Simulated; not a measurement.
# ScAl: symmetry broken, then relaxed, part 3 of 4

Aim: for ScAl, break the symmetry and see whether a relaxation comes back and disturb the structure and relax it again.

DFT r2SCAN, scalar-relativistic, plane waves, PAW. Earlier steps stand in the parts before.

## Step 6: Zero of the scan

The input, input.yaml:

```yaml
crystal:
  lattice:
    - [3.3690951251, 0.0, 0.0]
    - [0.0, 3.3690951251, 0.0]
    - [0.0, 0.0, 3.3690951251]
  atoms:
    - { symbol: Sc, position: [0.5, 0.5, 0.5] }
    - { symbol: Al, position: [0.0, 0.0, 0.0] }
basis:
  ecutwfc: 500
kpoints:
  mp_grid: { grid: [10, 10, 10] }
hamiltonian:
  xc: r2scan
scf:
  occupations: { method: gaussian, width: 0.15 }
output:
  forces: true
  stress: true
  eigenvalues: true
```

The run is started by

```sh
dft run input.yaml --threads 1 --pin off --max-ram 2560MiB --backend cpu --events-out ev --progress --plain --runs-dir out
```

Log:

```text
Warning: RAYON_NUM_THREADS=1 ignored (pool sized by the plan → 1); use --threads N
[... 10 set-up lines as earlier in the session ...]
Crystal: 2 atoms, lattice volume = 38.242 Å³
Basis set: ecut = 500 eV, 949 PW (Γ), exchange–correlation on 100×100×100 points (64 copies of the dense FFT grid, shifted against one another)
Bands: 11, of which v1, the nominal top of the filled ones, is band 7 counted from 1 (6 counted from 0)
Symmetry: 48 space group operations
Space group: Pm-3m (ITA 221), of the structure as read, at distance tolerance 3.4e-5 Å
k-points: 56 of 1000
[... 10 set-up lines as earlier in the session ...]
SCF iter   1: F=—  HF=-2681.938194 eV  |F-HF|=—  |Δ(HF+E_count)|=         —  Δρ=7.72e-3  dr2=1.98e-2  dr2_τ=8.92e-3  ethr=1.77e-3  ⟨swp⟩=5.0  Hψ=3295  notcnv=0
preconditioner: auto → none  [metal: Δε(μ)=0.064 eV  Ē_g=5.436 eV  σ=0.150 eV  W_gap=0.23  n_scr=6 (ndim 8)  ℏωp=14.7 eV  f_vac=0.000  D(μ)=0.70/eV (n_scr^D=0)  sad-step TF]
SCF iter   2: F=—  HF=-2681.971122 eV  |F-HF|=—  |Δ(HF+E_count)|=   3.29e-2  Δρ=3.49e-3  dr2=4.29e-3  dr2_τ=1.76e-4  ethr=1.42e-4  ⟨swp⟩=2.5  Hψ=1606  notcnv=0
SCF iter   3: F=—  HF=-2681.970334 eV  |F-HF|=—  |Δ(HF+E_count)|=   7.87e-4  Δρ=6.42e-4  dr2=1.60e-4  dr2_τ=1.24e-5  ethr=3.06e-5  ⟨swp⟩=2.7  Hψ=943  notcnv=0
SCF iter   4: F=—  HF=-2681.970366 eV  |F-HF|=—  |Δ(HF+E_count)|=   3.14e-5  Δρ=1.93e-4  dr2=2.00e-5  dr2_τ=1.16e-6  ethr=1.15e-6  ⟨swp⟩=2.3  Hψ=971  notcnv=0
SCF iter   5: F=—  HF=-2681.970363 eV  |F-HF|=—  |Δ(HF+E_count)|=   2.15e-6  Δρ=3.62e-5  dr2=2.21e-7  dr2_τ=3.28e-8  ethr=1.43e-7  ⟨swp⟩=2.4  Hψ=890  notcnv=0
SCF iter   6: F=-2681.970364 eV  HF=-2681.970364 eV  |F-HF|=5.37e-11  |Δ(HF+E_count)|=   3.51e-7  Δρ=5.28e-6  dr2=5.86e-9  dr2_τ=1.39e-9  ethr=7.14e-10  ⟨swp⟩=5.0  Hψ=2708  notcnv=0
SCF 1 converged in 6 iterations: F = -2681.970364 eV  dr2 = 5.86e-9
SCF converged after 6 iterations
Free energy (F): -2681.970364 eV
Harris-Foulkes:  -2681.970364 eV  (|F-HF|=5.37e-11)
Internal energy: -2681.962440 eV  (E = F + TS)
E sigma→0 (E₀):  -2681.966402 eV
Entropy (-TS):   -0.007924 eV (-3.962 meV/atom)
Fermi energy:    9.749705 eV
--- Per-component energies (eV) ---
  E_band       = -162.919902
  E_kinetic    = 284.965169
  E_local      = -912.853887  (includes V_loc(G=0)·N_el)
  E_nonlocal   = 91.760748
  E_hartree    = 330.742007
  E_xc         = -137.463843
  E_vxc        = -173.307535  (∫ρ·V_xc dr)
  E_paw        = -1437.469453  (= ΣΔE_a)
  E_vpaw       = -125.375788  (= ΣTr[D̂ρ^β])
  E_aug_tail   = 0.000004  (compensation charges beyond the density's cutoff)
  E_vtau       = 10.406673  (kinetic-family band-sum trace: ∫τ·v_τ [+ j·A + Jᵃ·Aᵃ] dr)
  E_ewald      = -901.344586
  E_core_change = -0.298600  (= ΣΔE_core)
  E_smearing   = -0.007924  (= −TS)
  E_closure    = 0.000000  (closes the sum)
  Σ components = -2681.970364   (vs F -2681.970364, Δ=0.00e0)
--- Forces (eV/Å), atoms counted from 1 ---
  atom   1  Sc     0.00000000    -0.00000000    -0.00000000
  atom   2  Al    -0.00000000     0.00000000     0.00000000
  max |Σ_I F_I| component: 9.19e-30 eV/Å
--- Stress (GPa, compression-positive) ---
        0.076784      -0.000000       0.000000
       -0.000000       0.076784       0.000000
        0.000000       0.000000       0.076784
  P = ⅓ Tr σ = 0.0768 GPa (0.768 kbar)
--- Band table (eV; the first three rows and the last of 56) ---
  k-point 0: bands = ["-41.9114", "-19.5034", "-19.5034", "-19.5034", "0.6880", "9.0158", "9.0158", "12.6703", "12.6703", "12.6703", "13.5970"]
  k-point 1: bands = ["-41.9100", "-19.5216", "-19.5018", "-19.5018", "0.8383", "8.8353", "9.0949", "12.1938", "12.1938", "12.6923", "13.2349"]
  k-point 2: bands = ["-41.9062", "-19.5688", "-19.4976", "-19.4976", "1.2803", "8.1563", "9.3169", "11.5545", "11.5545", "12.7506", "12.8856"]
  k-point 55: bands = ["-41.8669", "-19.6374", "-19.6374", "-19.6374", "6.9763", "6.9763", "6.9763", "9.4274", "12.6309", "12.6309", "12.6309"]
```

Wall time 7.9 s (1 thread of Intel Xeon at 2.50GHz (Skylake/Cascade Lake), shared host); peak memory 0.41 GiB.

The reference gives a free energy of -2681.9704 eV, pressure 0.08 GPa, largest force 0.000 eV/Å and gap on the mesh none (metal).

## Step 7: The disturbance

Cell sheared at random, sigma 0.03, atoms nudged by 0.01 Å. Displacements in the unstrained cell, with the mean shift removed:

```csv
atom,ux (Å),uy (Å),uz (Å)
Sc1,0.007,-0.008,0.004
Al2,-0.007,0.008,-0.004
```

Strain (xx, yy, zz, yz, xz, xy; engineering shear): (-0.0219, 0.0108, 0.0111, 0.0189, 0.0471, 0.0160).

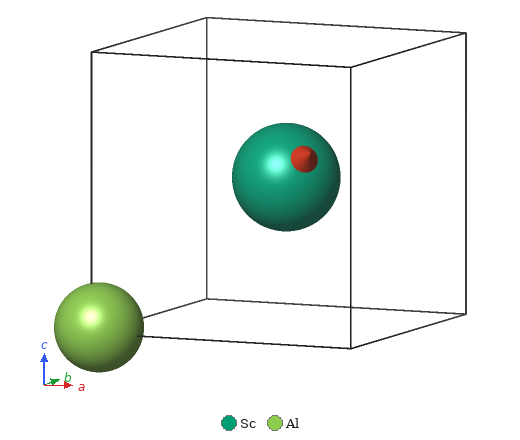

The displacements as arrows, enlarged. Each atom of the cell is drawn once.

## Step 8: Single point of the disturbed structure

The input, input.yaml:

```yaml
crystal:
  lattice:
    - [3.2954027033, 0.0269818943, 0.079324097]
    - [0.0269818943, 3.4053950224, 0.0319091545]
    - [0.079324097, 0.0319091545, 3.4064876495]
  atoms:
    - { symbol: Sc, position: [0.502002371, 0.4976527901, 0.5012750683] }
    - { symbol: Al, position: [-0.002002371, 0.0023472099, -0.0012750683] }
basis:
  ecutwfc: 500
kpoints:
  mp_grid: { grid: [10, 10, 10] }
hamiltonian:
  xc: r2scan
scf:
  occupations: { method: gaussian, width: 0.15 }
output:
  forces: true
  stress: true
  eigenvalues: true
```

The run is started by

```sh
dft run input.yaml --threads 1 --pin off --max-ram 2560MiB --backend cpu --events-out ev --progress --plain --runs-dir out
```

Log (excerpt; [...] marks lines left out):

```text
Warning: RAYON_NUM_THREADS=1 ignored (pool sized by the plan → 1); use --threads N
[...]
[... 4 set-up lines as earlier in the session ...]
[...]
Crystal: 2 atoms, lattice volume = 38.201 Å³
[...]
  atom   1  Sc    -0.06866904     0.09190503    -0.04076284
  atom   2  Al     0.06867562    -0.09188418     0.04074486
[...]
--- Stress (GPa, compression-positive) ---
        1.331187      -1.358464      -4.621308
       -1.358464      -0.014082      -1.628145
       -4.621308      -1.628145       0.046780
  P = ⅓ Tr σ = 0.4546 GPa (4.546 kbar)
--- Band table (eV; the first three rows and the last of 504) ---
  k-point 0: bands = ["-41.8942", "-19.5044", "-19.4970", "-19.4583", "0.6956", "8.9814", "9.0766", "12.5075", "12.6900", "12.8143", "13.3119"]
[...]
```

Wall time 79 s (1 thread of Intel Xeon at 2.50GHz (Skylake/Cascade Lake), shared host); peak memory 0.7 GiB.

## Step 9: Relaxing from there

input.yaml, as its differences from that of step 8:

```diff
@@ -20 +20,6 @@
   eigenvalues: true
+relax:
+  adjacent_minimum: "off"
+  f_tol: 0.01
+  max_steps: 80
+  cell: { stress_tol: 0.1 }
```

The run is started by

```sh
dft run input.yaml --threads 1 --pin off --max-ram 2560MiB --backend cpu --events-out ev --progress --plain --runs-dir out
```

Log:

```text
Warning: RAYON_NUM_THREADS=1 ignored (pool sized by the plan → 1); use --threads N
[... 10 set-up lines as earlier in the session ...]
Crystal: 2 atoms, lattice volume = 38.201 Å³
Basis set: ecut = 500 eV, 967 PW (Γ), exchange–correlation on 100×100×100 points (64 copies of the dense FFT grid, shifted against one another)
Bands: 11, of which v1, the nominal top of the filled ones, is band 7 counted from 1 (6 counted from 0)
Symmetry: 1 space group operations
Space group: P1 (ITA 1), of the structure as read, at distance tolerance 3.4e-5 Å
k-points: 504 of 1000 (time reversal used)
[... 10 set-up lines as earlier in the session ...]
SCF iter   1: F=—  HF=-2681.900424 eV  |F-HF|=—  |Δ(HF+E_count)|=         —  Δρ=7.87e-3  dr2=2.09e-2  dr2_τ=9.03e-3  ethr=1.77e-3  ⟨swp⟩=5.0  Hψ=29481  notcnv=0
preconditioner: auto → none  [metal: Δε(μ)=0.014 eV  Ē_g=5.446 eV  σ=0.150 eV  W_gap=0.05  n_scr=6 (ndim 8)  ℏωp=14.7 eV  f_vac=0.000  D(μ)=0.70/eV (n_scr^D=0)  sad-step TF]
SCF iter   2: F=—  HF=-2681.933655 eV  |F-HF|=—  |Δ(HF+E_count)|=   3.32e-2  Δρ=3.57e-3  dr2=4.54e-3  dr2_τ=1.79e-4  ethr=1.49e-4  ⟨swp⟩=2.5  Hψ=14471  notcnv=0
SCF iter   3: F=—  HF=-2681.932838 eV  |F-HF|=—  |Δ(HF+E_count)|=   8.17e-4  Δρ=6.53e-4  dr2=1.67e-4  dr2_τ=1.28e-5  ethr=3.25e-5  ⟨swp⟩=2.7  Hψ=8541  notcnv=0
SCF iter   4: F=—  HF=-2681.932872 eV  |F-HF|=—  |Δ(HF+E_count)|=   3.43e-5  Δρ=1.99e-4  dr2=2.15e-5  dr2_τ=1.20e-6  ethr=1.19e-6  ⟨swp⟩=2.2  Hψ=8664  notcnv=0
SCF iter   5: F=—  HF=-2681.932868 eV  |F-HF|=—  |Δ(HF+E_count)|=   4.48e-6  Δρ=3.78e-5  dr2=2.39e-7  dr2_τ=3.38e-8  ethr=1.54e-7  ⟨swp⟩=2.5  Hψ=7981  notcnv=0
SCF iter   6: F=-2681.932868 eV  HF=-2681.932868 eV  |F-HF|=3.41e-10  |Δ(HF+E_count)|=   3.98e-7  Δρ=5.72e-6  dr2=6.98e-9  dr2_τ=1.41e-9  ethr=7.14e-10  ⟨swp⟩=5.0  Hψ=24241  notcnv=0
SCF 1 converged in 6 iterations: F = -2681.932868 eV  dr2 = 6.98e-9
relax step   1: F+E_penalty+E_count = -2681.93286807 eV  Δ(F+E_penalty+E_count) = +0.000e0 eV  max|allowed force component| = 9.189e-2 eV/Å  Δτ_max = 0.0000 Å  P = +0.455 GPa  Ω = 38.201 Å³  (6 SCF iters, dr2 threshold 1.00e-7 eV, accepted)
Crystal: 2 atoms, lattice volume = 38.113 Å³
Basis set: ecut = 500 eV, 977 PW (Γ), exchange–correlation on 100×100×100 points (64 copies of the dense FFT grid, shifted against one another)
[... 2 set-up lines as earlier in the session ...]
iter 1 solved again at ethr=5.21e-5 eV; its pass at ethr=3.10e-3 eV (dr2=7.29e-3 eV) is discarded
SCF iter   1: F=—  HF=-2681.888700 eV  |F-HF|=—  |Δ(HF+E_count)|=         —  Δρ=4.41e-3  dr2=7.50e-3  dr2_τ=5.75e-2  ethr=5.21e-5  ⟨swp⟩=1.0  Hψ=40166  notcnv=0
preconditioner: auto → none  [metal: Δε(μ)=0.010 eV  Ē_g=5.379 eV  σ=0.150 eV  W_gap=0.04  n_scr=6 (ndim 8)  ℏωp=14.7 eV  f_vac=0.000  D(μ)=0.70/eV (n_scr^D=0)]
SCF iter   2: F=—  HF=-2681.949612 eV  |F-HF|=—  |Δ(HF+E_count)|=   6.09e-2  Δρ=1.57e-3  dr2=5.03e-4  dr2_τ=4.46e-5  ethr=5.21e-5  ⟨swp⟩=2.0  Hψ=11001  notcnv=0
SCF iter   3: F=—  HF=-2681.949826 eV  |F-HF|=—  |Δ(HF+E_count)|=   2.14e-4  Δρ=5.94e-4  dr2=6.03e-5  dr2_τ=1.79e-6  ethr=3.60e-6  ⟨swp⟩=1.9  Hψ=6894  notcnv=0
SCF iter   4: F=—  HF=-2681.949874 eV  |F-HF|=—  |Δ(HF+E_count)|=   4.79e-5  Δρ=1.13e-4  dr2=5.43e-6  dr2_τ=3.70e-7  ethr=4.31e-7  ⟨swp⟩=2.7  Hψ=8302  notcnv=0
SCF iter   5: F=—  HF=-2681.949873 eV  |F-HF|=—  |Δ(HF+E_count)|=   7.40e-7  Δρ=4.02e-5  dr2=6.69e-7  dr2_τ=4.11e-8  ethr=3.88e-8  ⟨swp⟩=2.6  Hψ=8729  notcnv=0
SCF iter   6: F=-2681.949873 eV  HF=-2681.949873 eV  |F-HF|=9.68e-9  |Δ(HF+E_count)|=   8.59e-8  Δρ=1.11e-5  dr2=3.00e-8  dr2_τ=1.44e-9  ethr=1.43e-9  ⟨swp⟩=5.0  Hψ=23833  notcnv=0
SCF 2 converged in 6 iterations: F = -2681.949873 eV  dr2 = 3.00e-8
relax step   2: F+E_penalty+E_count = -2681.94987305 eV  Δ(F+E_penalty+E_count) = -1.700e-2 eV  max|allowed force component| = 7.787e-2 eV/Å  Δτ_max = 0.0211 Å  P = +0.511 GPa  Ω = 38.113 Å³  energy of the carried Pulay correction = +3.385e-5 eV  (6 SCF iters, dr2 threshold 2.00e-7 eV, accepted)
Crystal: 2 atoms, lattice volume = 38.422 Å³
Basis set: ecut = 500 eV, 975 PW (Γ), exchange–correlation on 100×100×100 points (64 copies of the dense FFT grid, shifted against one another)
iter 1 solved again at ethr=1.13e-5 eV; its pass at ethr=3.10e-3 eV (dr2=1.58e-3 eV) is discarded
SCF iter   1: F=—  HF=-2681.957495 eV  |F-HF|=—  |Δ(HF+E_count)|=         —  Δρ=2.00e-3  dr2=1.60e-3  dr2_τ=1.24e-2  ethr=1.13e-5  ⟨swp⟩=1.0  Hψ=39257  notcnv=0
preconditioner: auto → none  [metal: Δε(μ)=0.003 eV  Ē_g=5.350 eV  σ=0.150 eV  W_gap=0.01  n_scr=6 (ndim 8)  ℏωp=14.7 eV  f_vac=0.000  D(μ)=0.71/eV (n_scr^D=0)]
SCF iter   2: F=—  HF=-2681.969589 eV  |F-HF|=—  |Δ(HF+E_count)|=   1.21e-2  Δρ=6.95e-4  dr2=1.05e-4  dr2_τ=8.33e-6  ethr=1.13e-5  ⟨swp⟩=2.0  Hψ=9088  notcnv=0
SCF iter   3: F=—  HF=-2681.969632 eV  |F-HF|=—  |Δ(HF+E_count)|=   4.28e-5  Δρ=2.70e-4  dr2=1.37e-5  dr2_τ=4.53e-7  ethr=7.53e-7  ⟨swp⟩=2.0  Hψ=6671  notcnv=0
SCF iter   4: F=—  HF=-2681.969642 eV  |F-HF|=—  |Δ(HF+E_count)|=   9.98e-6  Δρ=8.21e-5  dr2=3.22e-6  dr2_τ=1.93e-7  ethr=9.77e-8  ⟨swp⟩=3.0  Hψ=9364  notcnv=0
SCF iter   5: F=-2681.969641 eV  HF=-2681.969641 eV  |F-HF|=7.32e-9  |Δ(HF+E_count)|=   7.41e-7  Δρ=1.82e-5  dr2=9.24e-8  dr2_τ=8.18e-9  ethr=1.43e-9  ⟨swp⟩=2.2  Hψ=20600  notcnv=0
SCF 3 converged in 5 iterations: F = -2681.969641 eV  dr2 = 9.24e-8
relax step   3: F+E_penalty+E_count = -2681.96964123 eV  Δ(F+E_penalty+E_count) = -1.977e-2 eV  max|allowed force component| = 2.658e-3 eV/Å  Δτ_max = 0.0100 Å  P = -0.307 GPa  Ω = 38.422 Å³  energy of the carried Pulay correction = -8.488e-5 eV  (5 SCF iters, dr2 threshold 2.00e-7 eV, accepted)
Crystal: 2 atoms, lattice volume = 38.273 Å³
Basis set: ecut = 500 eV, 949 PW (Γ), exchange–correlation on 100×100×100 points (64 copies of the dense FFT grid, shifted against one another)
iter 1 solved again at ethr=7.00e-7 eV; its pass at ethr=3.10e-3 eV (dr2=9.80e-5 eV) is discarded
SCF iter   1: F=—  HF=-2681.969582 eV  |F-HF|=—  |Δ(HF+E_count)|=         —  Δρ=4.40e-4  dr2=1.10e-4  dr2_τ=4.23e-4  ethr=7.00e-7  ⟨swp⟩=1.8  Hψ=37312  notcnv=0
preconditioner: auto → none  [metal: Δε(μ)=0.072 eV  Ē_g=5.358 eV  σ=0.150 eV  W_gap=0.26  n_scr=6 (ndim 8)  ℏωp=14.7 eV  f_vac=0.000  D(μ)=0.71/eV (n_scr^D=0)]
SCF iter   2: F=—  HF=-2681.970238 eV  |F-HF|=—  |Δ(HF+E_count)|=   6.57e-4  Δρ=1.10e-4  dr2=2.61e-6  dr2_τ=6.49e-7  ethr=7.00e-7  ⟨swp⟩=2.0  Hψ=9048  notcnv=0
SCF iter   3: F=—  HF=-2681.970239 eV  |F-HF|=—  |Δ(HF+E_count)|=   9.98e-7  Δρ=5.66e-5  dr2=6.27e-7  dr2_τ=2.41e-8  ethr=1.43e-9  ⟨swp⟩=5.1  Hψ=24416  notcnv=0
SCF iter   4: F=—  HF=-2681.970240 eV  |F-HF|=—  |Δ(HF+E_count)|=   4.87e-7  Δρ=2.03e-5  dr2=2.20e-7  dr2_τ=1.24e-8  ethr=1.43e-9  ⟨swp⟩=5.0  Hψ=24971  notcnv=0
SCF iter   5: F=-2681.970240 eV  HF=-2681.970240 eV  |F-HF|=7.25e-10  |Δ(HF+E_count)|=   6.35e-8  Δρ=3.04e-6  dr2=1.93e-9  dr2_τ=8.53e-11  ethr=1.43e-9  ⟨swp⟩=4.6  Hψ=22920  notcnv=0
SCF 4 converged in 5 iterations: F = -2681.970240 eV  dr2 = 1.93e-9
relax step   4: F+E_penalty+E_count = -2681.97023982 eV  Δ(F+E_penalty+E_count) = -5.986e-4 eV  max|allowed force component| = 1.801e-4 eV/Å  Δτ_max = 0.0004 Å  P = +0.008 GPa  Ω = 38.273 Å³  energy of the carried Pulay correction = -2.779e-5 eV  (5 SCF iters, dr2 threshold 2.00e-7 eV, accepted)
[... 1 set-up line as earlier in the session ...]
iter 1 solved again at ethr=3.33e-9 eV; its pass at ethr=3.10e-3 eV (dr2=4.66e-7 eV) is discarded
SCF iter   1: F=—  HF=-2681.970333 eV  |F-HF|=—  |Δ(HF+E_count)|=         —  Δρ=9.00e-5  dr2=3.21e-7  dr2_τ=3.77e-6  ethr=3.33e-9  ⟨swp⟩=3.0  Hψ=48211  notcnv=0
preconditioner: auto → none  [metal: Δε(μ)=0.066 eV  Ē_g=5.359 eV  σ=0.150 eV  W_gap=0.24  n_scr=6 (ndim 8)  ℏωp=14.7 eV  f_vac=0.000  D(μ)=0.71/eV (n_scr^D=0)]
SCF iter   2: F=—  HF=-2681.970335 eV  |F-HF|=—  |Δ(HF+E_count)|=   1.27e-6  Δρ=4.43e-5  dr2=7.59e-8  dr2_τ=1.68e-7  ethr=2.30e-9  ⟨swp⟩=2.7  Hψ=9445  notcnv=0
SCF iter   3: F=—  HF=-2681.970335 eV  |F-HF|=—  |Δ(HF+E_count)|=   2.74e-7  Δρ=2.94e-6  dr2=1.56e-9  dr2_τ=6.81e-10  ethr=5.42e-10  ⟨swp⟩=2.3  Hψ=8760  notcnv=0
SCF iter   4: F=—  HF=-2681.970335 eV  |F-HF|=—  |Δ(HF+E_count)|=   1.62e-9  Δρ=1.02e-6  dr2=3.43e-10  dr2_τ=6.40e-11  ethr=1.11e-11  ⟨swp⟩=2.2  Hψ=8548  notcnv=0
SCF iter   5: F=-2681.970335 eV  HF=-2681.970335 eV  |F-HF|=9.55e-12  |Δ(HF+E_count)|=  6.37e-11  Δρ=3.59e-7  dr2=3.96e-11  dr2_τ=9.30e-12  ethr=1.00e-12  ⟨swp⟩=4.0  Hψ=17440  notcnv=0
SCF 5 converged in 5 iterations: F = -2681.970335 eV  dr2 = 3.96e-11
relax step   5: F+E_penalty+E_count = -2681.97033482 eV  Δ(F+E_penalty+E_count) = -9.500e-5 eV  max|allowed force component| = 1.832e-4 eV/Å  Δτ_max = 0.0000 Å  P = +0.009 GPa  Ω = 38.273 Å³  stress off target by 8.34e-2 GPa  SCF on the basis re-selected at this cell (its energy is not comparable with the rows above)  (5 SCF iters)
basis re-selected at this cell: Δ(F+E_penalty+E_count) = -9.500e-5 eV, ΔP = +0.001 GPa vs the last step (what re-selecting the basis moved, of the pressure what is left beyond the Pulay correction that the steps carried, after the strain that the cell walked since its last selection, with what the two solves' SCF thresholds leave and, on support functions, any second-order correction that the steps lacked; it is no measure of the basis error at this ecutwfc). This SCF's stress stands 8.34e-2 GPa from its target on what of the cell is left free (relax.cell.stress_tol is 1.00e-1 GPa) and its largest allowed force component is 1.83e-4 eV/Å (relax.f_tol is 1.00e-2 eV/Å): within both
SCF converged after 5 iterations
Free energy (F): -2681.970335 eV
Harris-Foulkes:  -2681.970335 eV  (|F-HF|=9.55e-12)
Internal energy: -2681.962403 eV  (E = F + TS)
E sigma→0 (E₀):  -2681.966369 eV
Entropy (-TS):   -0.007932 eV (-3.966 meV/atom)
Fermi energy:    9.740477 eV
--- Per-component energies (eV) ---
  E_band       = -163.061857
  E_kinetic    = 284.936838
  E_local      = -913.181383  (includes V_loc(G=0)·N_el)
  E_nonlocal   = 91.754725
  E_hartree    = 330.842471
  E_xc         = -137.452623
  E_vxc        = -173.292040  (∫ρ·V_xc dr)
  E_paw        = -1437.465658  (= ΣΔE_a)
  E_vpaw       = -125.371090  (= ΣTr[D̂ρ^β])
  E_aug_tail   = 0.000004  (compensation charges beyond the density's cutoff)
  E_vtau       = 10.406348  (kinetic-family band-sum trace: ∫τ·v_τ [+ j·A + Jᵃ·Aᵃ] dr)
  E_ewald      = -901.098176
  E_core_change = -0.298600  (= ΣΔE_core)
  E_smearing   = -0.007932  (= −TS)
  E_closure    = 0.000000  (closes the sum)
  Σ components = -2681.970335   (vs F -2681.970335, Δ=0.00e0)
--- Forces (eV/Å), atoms counted from 1 ---
  atom   1  Sc     0.00009384    -0.00018330     0.00003210
  atom   2  Al    -0.00009377     0.00018316    -0.00003208
  max |Σ_I F_I| component: 1.45e-7 eV/Å
--- Stress (GPa, compression-positive) ---
        0.082964      -0.003887      -0.005673
       -0.003887      -0.014068      -0.002612
       -0.005673      -0.002612      -0.040679
  P = ⅓ Tr σ = 0.0094 GPa (0.094 kbar)
--- Band table (eV; the first three rows and the last of 504) ---
  k-point 0: bands = ["-41.9232", "-19.5168", "-19.5159", "-19.5127", "0.6819", "9.0037", "9.0122", "12.6477", "12.6619", "12.6659", "13.5496"]
  k-point 1: bands = ["-41.9218", "-19.5347", "-19.5144", "-19.5112", "0.8316", "8.8216", "9.0893", "12.1706", "12.1982", "12.6876", "13.1955"]
  k-point 2: bands = ["-41.9181", "-19.5813", "-19.5102", "-19.5070", "1.2721", "8.1374", "9.3098", "11.5321", "11.5649", "12.7452", "12.8575"]
  k-point 503: bands = ["-41.8788", "-19.6499", "-19.6484", "-19.6480", "6.9680", "6.9695", "6.9700", "9.4142", "12.6138", "12.6167", "12.6267"]
--- Relaxed structure (4 steps of the walk, 4 accepted, 1 SCFs on fresh bases) ---
  F+E_penalty+E_count = -2681.97033482 eV   max|allowed force component| = 1.832e-4 eV/Å   (the final SCF, on the basis selected at the relaxed cell)
  cell:  # Å, volume = 38.2731 Å³
    - [3.3633102830118156, 0.0001001837517207269, 0.00022856615887040244]
    - [3.231383013017463e-5, 3.372113858461956, 5.5902015364428514e-5]
    - [-3.529139705300832e-5, 3.346125913814696e-5, 3.374620857315513]
  atoms:
    - { symbol: Sc, position: [0.4999974068422139, 0.5000050611619311, 0.499999113803707] }
    - { symbol: Al, position: [2.5931577862192303e-6, -5.061161931032019e-6, 8.861962930803992e-7] }
```

Run time: 7.9 min. Hardware: 1 thread of Intel Xeon at 2.50GHz (Skylake/Cascade Lake), shared host; peak memory 0.75 GiB.

Relaxation path:

```
step  E - E(step 1) (eV/cell)  largest force component (eV/Å)  pressure (GPa)  volume (Å³)
   1                   0.0000                          0.0919            0.45        38.20
   2                  -0.0170                          0.0779            0.51        38.11
   3                  -0.0368                          0.0027           -0.31        38.42
   4                  -0.0374                          0.0002            0.01        38.27
   5                  -0.0375                          0.0002            0.01        38.27
```

Step 1 is the start. Step 5 repeats the geometry before it on a plane-wave basis chosen anew for that cell, so its energy need not be comparable with the rows above.

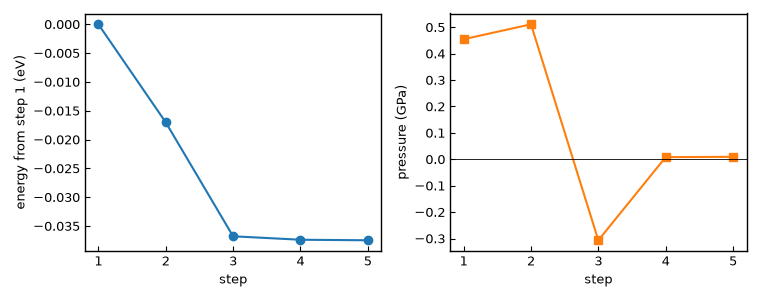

Energy and pressure along the relaxation.

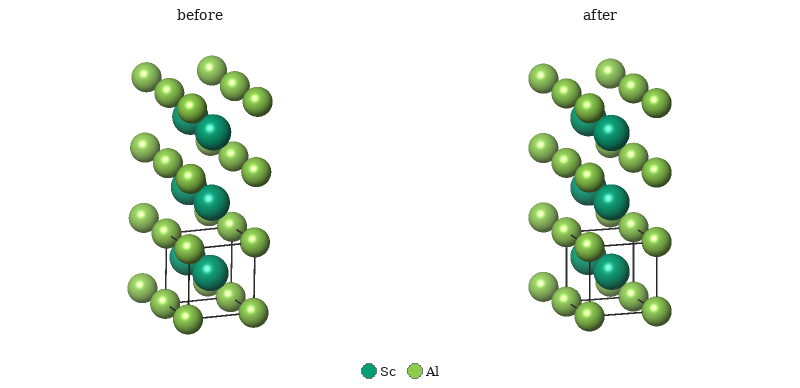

Before and after, at one scale. The change is too small to see at this scale.

|  | before | after | change |
| --- | --- | --- | --- |
| a (Å) | 3.296 | 3.363 | +2.0 % |
| b (Å) | 3.406 | 3.372 | -1.0 % |
| c (Å) | 3.408 | 3.375 | -1.0 % |
| α (°) | 88.92 | 90.00 | +1.2 % |
| β (°) | 87.28 | 90.00 | +3.1 % |
| γ (°) | 89.06 | 90.00 | +1.0 % |
| volume (Å³/atom) | 19.10 | 19.14 | +0.2 % |
| shortest distance (Å) | 2.863 | 2.918 | +1.9 % |
| space group (0.01 Å) | P1 | P4/mmm | changed |

(Continued in part 4 of 4.)
